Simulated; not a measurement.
# Si3N4 (P6_3/m):S_N, thermodynamic levels from a 126-atom cell, part 2 of 2

Wanted: the transition levels of a substitutional impurity in Si3N4 (P6_3/m), from a cell of 126 host atoms with 1 N taken out and 1 S put in.

Place-levels on PBEsol runs: charge-transition levels and formation energies with image-charge correction and potential alignment at the atomic sites; PAW set soft_1.

So far: The starting structure; Charge states.

## 3. place-levels, PBEsol

A charged cell interacts with its images and the background, and its potential has another zero than the host's. place-levels removes the first by a point-charge model, screened by the static dielectric constant since the ions have relaxed around the charge, and the second by comparing potentials at atoms far from the defect.

The host is a run of the defect-free crystal in the same cutoffs, grids and k-points, so that basis and sampling errors cancel in part in the differences. Its band edges come from a run of the primitive cell that searches the zone for them. The host is run in a cell of 42 atoms on a matching mesh. Chemical potentials are energies per atom of N (N2 molecule) and S (S12 rings, Pnnm, not the stable S8 form), run with the same functional and cutoff.

Input file levels.point.yaml:

```yaml
host:
  run: host.point.run
  levels_from: { run: edges.point.run }
states: [q0_M1.point.run, qp1.point.run]
geometry_from:
  q0_M1.point.run: q0_M1.relax.run
  qp1.point.run: qp1.relax.run
  host.point.run: host.relax.run
chemical_potentials:
  "N":
    energy: -378.476431
    dataset: "<sha256 of the dataset>"
  S:
    energy: -884.879195
    dataset: "<sha256 of the dataset>"
epsilon: [4.29, 4.29, 4.37]
static_epsilon: [8.29, 8.29, 8.25]
vertical:
  - { from: qp1.point.run, to: qp1.point_neutral.run }
```

On the command line:

```bash
$ dft place-levels levels.point.yaml -- --threads 8 --pin off --max-ram 22609MiB
```

Log:

```text
[... repeated set-up lines and file paths are left out, and long positions are rounded to six places ...]
(+1/0) 3.681 eV above the valence edge, 0.505 eV under the conduction edge
formation energy of charge +1: +2.029 eV with the Fermi level at the valence edge
formation energy of charge 0: +5.711 eV with the Fermi level at the valence edge
vertical +1 to 0: no energy, since no alignment is typed
  the change from vertical[0].from (qp1.point.run) to vertical[0].to (qp1.point_neutral.run): by its potential at epsilon [4.29, 4.29, 4.37] it stands at 0.607 0.496 0.583, with an rms radius of about 4.1 Å (2.2 2.6 2.4 Å across the planes of the cell's [...]
  edges by pbesol of host.levels_from (edges.point.run), its mesh sampled to repeats of 26.19 Å (the valence edge +0.130 eV and the conduction edge -0.336 eV from those of the host's own run), gap 4.186 eV; the host is sampled to repeats of 26.41 Å
  the defect's cells are sampled to repeats of 26.41 Å, like sampling
  charge +1: -61476.8842 eV with its correction of +0.299 eV, at epsilon [8.29, 8.29, 8.25], aligned at sites: +0.0807 eV, mean over 93 atomic sites at or beyond 4.37 Å from the defect at [0.5764, 0.4532, 0.5833], with +0.036176 for the charge's moments and [...]
  charge 0: +0.000 eV for its dipole among its images, +0.004 omitted
  of states[1] (qp1.point.run): it parts from the run at its places by a charge that spreads by about 2.4 Å along one vector (1.5 Å or more is wide), by its potential at epsilon [4.29, 4.29, 4.37], taken for that of held ions (one typed too small widens it), [...]
  of states[0] (q0_M1.point.run): stability_check_not_made
  of vertical[0].from (qp1.point.run): it parts from the run at its places by a charge that spreads by about 2.4 Å along one vector (1.5 Å or more is wide), by its potential at epsilon [4.29, 4.29, 4.37], taken for that of held ions (one typed too small [...]
```

Wall time 0.27 s (8 threads of Arm Neoverse V2, shared host).

Levels between the charges placed, in eV above the valence top:

```
        gap (eV)  (+1/0)
PBEsol      4.19    3.68
```

Corrections by state:

```
charge  moment (μB)  image terms and alignment (eV)  band filling (eV)                               ε used  over the lowest of its charge, as the program ranks them, band filling apart (eV)
    +1          0.0                           0.299                  -  principal values (8.25, 8.29, 8.29)                                                                              0.000
     0          1.0                           0.000                  -                                    -                                                                              0.000
```

The charged structures listed were also run neutral, and place-levels reads from each pair, by the potential or the spins, how wide the charge is by which they differ; that can be the carrier of either run.

```
charge  rms radius (Å)  spread where it is widest against the cell (Å)  wide from (Å)  reading
    +1             4.1                                            2.35           1.51     wide
```

The neutral runs of these pairs need not share the spin of the lowest neutral state, and very wide values only mean spread over the cell.

From the program's caveats on the states, each cut to its opening words:

- charge +1: it parts from the run at its places by a charge that spreads by about 2.4 Å along one vector (1.5 Å or more is wide), by its potential at epsilon [4.29, 4.29, [...]
- charge 0 (1 μB): flagged: stability check not made

The host's formation energy from the elements is -1.218 eV per atom; it sets how far the chemical potentials can move.

Limit set by the element alone; other compounds of these elements are not counted. Chemical potentials from the elements' reference states: N 0.00 eV, Si -2.84 eV, S 0.00 eV. Formation energies (N-rich), with the Fermi level at the valence top and at the conduction bottom (gap 4.19 eV):

```
charge  at valence top (eV)  at conduction bottom (eV)  correction included (eV)
    +1                 2.03                       6.22                      0.30
     0                 5.71                       5.71                      0.00
```

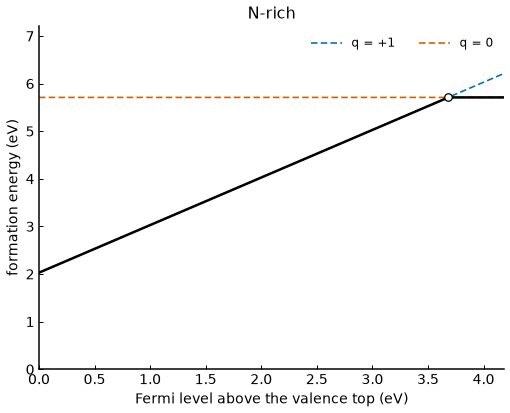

Formation energy against Fermi level; the thick line follows the lowest charge state and circles mark the transition levels.

Limit set by the element alone; other compounds of these elements are not counted. Chemical potentials from the elements' reference states: Si 0.00 eV, N -2.13 eV, S 0.00 eV. Formation energies (Si-rich), with the Fermi level at the valence top and at the conduction bottom (gap 4.19 eV):

```
charge  at valence top (eV)  at conduction bottom (eV)  correction included (eV)
    +1                -0.10                       4.08                      0.30
     0                 3.58                       3.58                      0.00
```

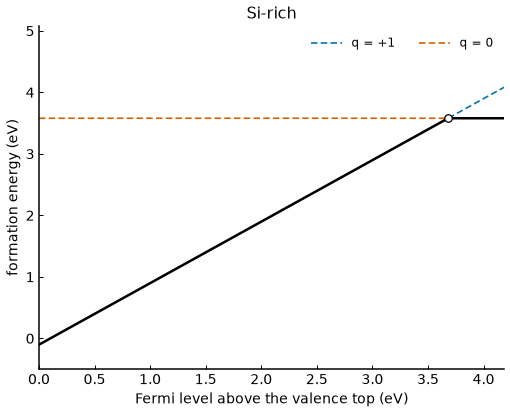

Formation energy against Fermi level; the thick line follows the lowest charge state and circles mark the transition levels.

## 4. Effect of the sampling

The relaxations' own energies give the levels at their sampling, for comparison.

Input file levels.relax_mesh.yaml:

```yaml
host:
  run: host.relax.run
  levels_from: { run: edges.relax.run }
states: [q0_M1.relax.run, qp1.relax.run]
chemical_potentials:
  "N":
    energy: -378.476431
    dataset: "<sha256 of the dataset>"
  S:
    energy: -884.879195
    dataset: "<sha256 of the dataset>"
```

On the command line:

```bash
$ dft place-levels levels.relax_mesh.yaml -- --threads 8 --pin off --max-ram 22609MiB
```

Log:

```text
(+1/0) 3.680 eV above the valence edge, 0.506 eV under the conduction edge
formation energy of charge +1: +2.029 eV with the Fermi level at the valence edge
formation energy of charge 0: +5.709 eV with the Fermi level at the valence edge
  edges by pbesol of host.levels_from (edges.relax.run), its mesh sampled to repeats of 26.19 Å (the valence edge +0.231 eV and the conduction edge -0.359 eV from those of the host's own run), gap 4.186 eV; the host is sampled to repeats of 15.83 Å
[... the lines on each state left out ...]
```

Run time: 0.12 s. Hardware: 8 threads.

Levels between neighbouring charges, in eV above the valence top:

```
                        gap (eV)  (+1/0)
one point at (¼, ¼, ¼)      4.19    3.68
  a 2×2×2 shifted mesh      4.19    3.68
```

Going from one point at (¼, ¼, ¼) to a 2×2×2 shifted mesh moves the levels that carry no band-filling term by up to 0.00 eV and formation energies against the elements by up to 0.00 eV.

## 5. What came out

| Item | Value |
| --- | --- |
| gap of the host | 4.19 eV (PBEsol) |
| level (plus 1/0) | 3.68 eV above the valence top |
| lowest of the charges placed, just above the valence top (0.02 eV) | +1 |
| lowest of the charges placed, just below the conduction bottom (0.02 eV) | 0 |
| lowest formation energy at mid-gap of the charges run, N-rich | 4.12 eV |
| lowest formation energy at mid-gap of the charges run, Si-rich | 1.99 eV |

In words: Of the charges placed (0 and +1), the lowest changes at 3.68 eV (+1/0) above the valence top, in a gap of 4.19 eV. Charges above +1 and below 0 were not placed, so these runs say nothing of levels that involve them. States placed: +1 at 0 μB; 0 at 1 μB. Other spin states or structures, where not listed, weren't placed. S is taken at its element; compounds, which aren't counted here, bound the chemical potentials and would shift these formation energies. Going from one point at (¼, ¼, ¼) to a 2×2×2 shifted mesh moves the levels that carry no band-filling term by up to 0.00 eV and formation energies against the elements by up to 0.00 eV. What this leaves open: the images are only 8.7 Å apart; PBEsol makes the gap too small and tends to spread out bound carriers; where a gas molecule sets a chemical potential or the host's formation energy, its binding is uncorrected.

[Logs are printed without paths, hosts, clocks, repeated set-up lines and the standing remarks that a program may print on its own settings, such as how far it seeks lower states.]

[Hosts, paths, dates, database ids (printed as entryN), source tags and the programs' standing remarks are cut or masked in the printed files.]

[Where a table of states has a column of steps, it counts the stored structures, which are thinned; the runs took as many ionic steps or more.]

[A defect's name tells the site on which it was built; relaxed atoms can leave that site.]

[For some hosts the program warned that the k-mesh of the response run may be too coarse for force constants and the static dielectric constant; such warnings are not shown here.]
